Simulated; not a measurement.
# The false plateau in GW convergence: Ta2O5 (P2/m), part 2 of 2

Wanted: the G0W0 gap of Ta2O5 (P2/m) over a grid of bands and cutoffs.

G0W0 on LDA, plane waves, PAW; PAW set soft_1. Known limits of the many-body steps: not at the basis limit; no spin-orbit coupling; coarse k mesh.

So far. Step 7 (404 empty bands, screening to 150 eV): The G0W0 gap on the mesh is 3.532 eV.

### Step 8. 717 empty bands, screening to 220 eV

input.yaml

```yaml
crystal:
  lattice:
    - [3.8414080139, 0.0, 0.0]
    - [0.0, 3.86271575, 0.0]
    - [-1.8189421445, 0.0, 6.5289594201]
  atoms:
    - { symbol: Ta, position: [0.64953073, 0.0, 0.79131453] }
    - { symbol: Ta, position: [0.35046927, 0.0, 0.20868547] }
    - { symbol: O, position: [0.6621243, 0.5, 0.79832929] }
    - { symbol: O, position: [0.3378757, 0.5, 0.20167071] }
    - { symbol: O, position: [0.18976057, 0.0, 0.87062125] }
    - { symbol: O, position: [0.81023943, 0.0, 0.12937875] }
    - { symbol: O, position: [0.5, 0.0, 0.5] }
kpoints:
  mp_grid: { grid: [4, 4, 2] }
hamiltonian:
  xc: lda
  pseudopotentials: { kind: paw, paw: { folder: soft_1 }, xc_functional: pbe }
scf:
  occupations: { method: fixed }
gw:
  n_empty_bands: 717
  ecut_chi: 220
  qp_bands: [v2, c2]
  qp_kpoints: band_edges
  screening: { model: contour_deformation }
```

Launch:

```
$ dft run input.yaml --threads 2 --pin off --max-ram 92160MiB --backend cuda --events-out ev --progress --plain --runs-dir out --devices 1 --max-vram 13GiB
```

Numbers of over 12 decimals in the logs are rounded to 6 here.

Output:

```text
GPUs: using 1 of 1 available (devices: 1).
[...]
GPU FFT provider: cuFFT
GPU libraries: cuBLAS 13.8.2, cuFFT 12.4.0, cuSOLVER 12.3.4
Crystal: 7 atoms, lattice volume = 96.878 Å³
Basis set: ecut = 420 eV, 1913 PW (Γ)
Bands: 35, of which v1, the nominal top of the filled ones, is band 28 counted from 1 (27 counted from 0)
Symmetry: 4 space group operations
[...]
k-points: 18 of 32
[...]
1    30      9.2407   -13.4450    -4.9499   -19.3942  0.7862    10.2551    10.2400  root
[...]
17    27      6.5287   -26.1649     4.4849   -21.1444  0.7219     5.9877     5.9931  root
    17    28      6.6540   -26.3653     4.4858   -21.3515  0.7218     6.1208     6.1259  root
    17    29      9.7217   -13.5156    -5.1807   -19.7630  0.7776    10.8080    10.7883  root
    17    30     11.5962   -15.1255    -5.6518   -21.8967  0.7411    12.7434    12.7156  root
[key lines of the parts left out:]
SCF converged after 11 iterations
Free energy (F): -22150.459271 eV
Fermi energy:    6.653993 eV
```

Elapsed: 44 s, on 1 × NVIDIA H100 80GB HBM3 (shared by 6 runs) with 2 threads of AMD EPYC 7R13 (Zen 3), shared host; peak memory 2.8 GiB; 76 s of CPU time.

The G0W0 gap on the mesh is 3.590 eV.

### Step 9. 219 empty bands, screening to 300 eV

input.yaml: that of step 8 with these lines changed.

```diff
@@ -21,4 +21,4 @@
 gw:
-  n_empty_bands: 717
-  ecut_chi: 220
+  n_empty_bands: 219
+  ecut_chi: 300
   qp_bands: [v2, c2]
```

Output:

```text
GPUs: using 1 of 1 available (devices: 1).
[...]
GPU FFT provider: cuFFT
GPU libraries: cuBLAS 13.8.2, cuFFT 12.4.0, cuSOLVER 12.3.4
Crystal: 7 atoms, lattice volume = 96.878 Å³
Basis set: ecut = 420 eV, 1913 PW (Γ)
Bands: 35, of which v1, the nominal top of the filled ones, is band 28 counted from 1 (27 counted from 0)
Symmetry: 4 space group operations
[...]
k-points: 18 of 32
[...]
1    30      9.2407   -13.4450    -4.6796   -19.3942  0.7867    10.5362    10.5103  root
[...]
17    27      6.5287   -26.1649     4.8057   -21.1444  0.7202     6.3131     6.3139  root
    17    28      6.6540   -26.3653     4.8106   -21.3515  0.7201     6.4500     6.4507  root
    17    29      9.7217   -13.5156    -4.9055   -19.7630  0.7781    11.0967    11.0636  root
    17    30     11.5962   -15.1255    -5.3571   -21.8967  0.7406    13.0570    13.0103  root
[key lines of the parts left out:]
SCF converged after 11 iterations
Free energy (F): -22150.459271 eV
Fermi energy:    6.653993 eV
```

Run time: 22 s. Hardware: 1 × NVIDIA H100 80GB HBM3 (shared by 6 runs) with 2 threads; peak memory 4 GiB; 36 s of CPU time.

The G0W0 gap on the mesh is 3.529 eV.

### Step 10. 1143 empty bands, screening to 300 eV

input.yaml: that of step 9 with these lines changed.

```diff
@@ -21,3 +21,3 @@
 gw:
-  n_empty_bands: 219
+  n_empty_bands: 1143
   ecut_chi: 300
```

Output:

```text
GPUs: using 1 of 1 available (devices: 1).
[...]
GPU FFT provider: cuFFT
GPU libraries: cuBLAS 13.8.2, cuFFT 12.4.0, cuSOLVER 12.3.4
Crystal: 7 atoms, lattice volume = 96.878 Å³
Basis set: ecut = 420 eV, 1913 PW (Γ)
Bands: 35, of which v1, the nominal top of the filled ones, is band 28 counted from 1 (27 counted from 0)
Symmetry: 4 space group operations
[...]
k-points: 18 of 32
[...]
1    30      9.2407   -13.4450    -5.0104   -19.3942  0.7858    10.1927    10.1795  root
[...]
17    27      6.5287   -26.1649     4.3995   -21.1444  0.7200     5.9003     5.9077  root
    17    28      6.6540   -26.3653     4.3987   -21.3515  0.7199     6.0318     6.0388  root
    17    29      9.7217   -13.5156    -5.2439   -19.7630  0.7772    10.7424    10.7252  root
    17    30     11.5962   -15.1255    -5.7271   -21.8967  0.7403    12.6636    12.6403  root
[key lines of the parts left out:]
SCF converged after 11 iterations
Free energy (F): -22150.459271 eV
Fermi energy:    6.653993 eV
```

The job ended after 96 s (1 × NVIDIA H100 80GB HBM3 (shared by 6 runs) with 2 threads; peak memory 5 GiB).

The G0W0 gap on the mesh is 3.619 eV.

### Step 11. The grid

Start LDA, 4×4×2 mesh. Times are wall times on 1 × NVIDIA H100 80GB HBM3 (shared by 6 runs) with 2 threads of AMD EPYC 7R13 (Zen 3), shared host, good to a factor of about two.

```tsv
cutoff (eV)	plane waves at q = 0	bands summed	gap (eV)	Σc valence (eV)	Σc conduction (eV)	time
50	69	105	3.632	5.03	-4.11	16 s
50	69	432	3.491	4.82	-4.47	22 s
100	221	247	3.483	4.83	-4.46	18 s
100	221	1171	3.459	4.67	-4.64	69 s
150	409	105	3.568	5.17	-4.03	9.9 s
150	409	432	3.532	4.64	-4.60	31 s
220	741	745	3.590	4.49	-4.70	44 s
300	1155	247	3.529	4.81	-4.44	22 s
300	1155	1171	3.619	4.40	-4.76	96 s
```

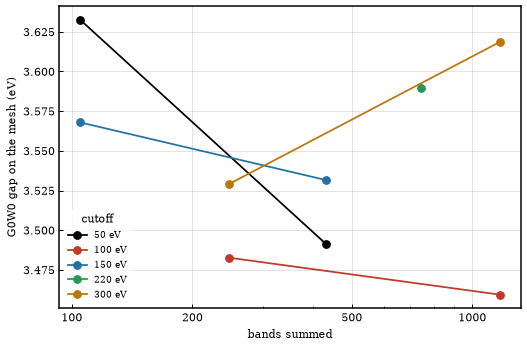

The gap against bands, one line for each screening cutoff.

### Step 12. Results

```json
{"105 bands, 50 eV": "3.632 eV", "432 bands, 50 eV": "3.491 eV", "247 bands, 100 eV": "3.483 eV", "1171 bands, 100 eV": "3.459 eV", "105 bands, 150 eV": "3.568 eV", "432 bands, 150 eV": "3.532 eV", "745 bands, 220 eV": "3.590 eV", "247 bands, 300 eV": "3.529 eV", "1171 bands, 300 eV": "3.619 eV", "estimated limit along the diagonal": "3.67 eV", "mesh and start": "4×4×2, LDA"}
```

In words: At 50 eV, going from 105 to 432 bands moves the gap by −0.14 eV. At 100 eV, going from 247 to 1171 bands moves the gap by −0.02 eV. At 150 eV, going from 105 to 432 bands moves the gap by −0.04 eV. At 300 eV, going from 247 to 1171 bands moves the gap by +0.09 eV. At 105 bands, raising the cutoff from 50 to 150 eV moves it by −0.06 eV. At 432 bands, raising the cutoff from 50 to 150 eV moves it by +0.04 eV. At 247 bands, raising the cutoff from 100 to 300 eV moves it by +0.05 eV. At 1171 bands, raising the cutoff from 100 to 300 eV moves it by +0.16 eV. Along the diagonal, where both rise together, the two highest rungs point to 3.67 eV. Gaps are over the mesh's points; an edge off the mesh would be missed. A low cutoff hides what high bands add, so a band series at one cutoff can look settled before the gap is. The 4×4×2 mesh is coarse for this cell (its supercell is 14 Å along the shortest edge). The RPA ε∞ on it, from the LDA start, is 4.77, 4.92 and 7.47; such meshes misread the long-range screening, most where the gap is narrow. The many-body steps are scalar-relativistic: spin-orbit coupling is not in them.

[Paths, hosts, dates, memory and timing lines, banners, echoed tables and standing remarks are left out of the program output.]

[Logs are printed without paths, hosts, clocks, repeated set-up lines and the standing remarks that a program may print on its own settings, such as how far it seeks lower states.]

[Runs of the session that timed out or met a known fault of the program may be left out.]

[Cells called generated may have been cut or substituted from an entry of the Crystallography Open Database or the Materials Project.]

[Hosts, paths, dates, database ids (printed as entryN), source tags and the programs' standing remarks are cut or masked in the printed files.]
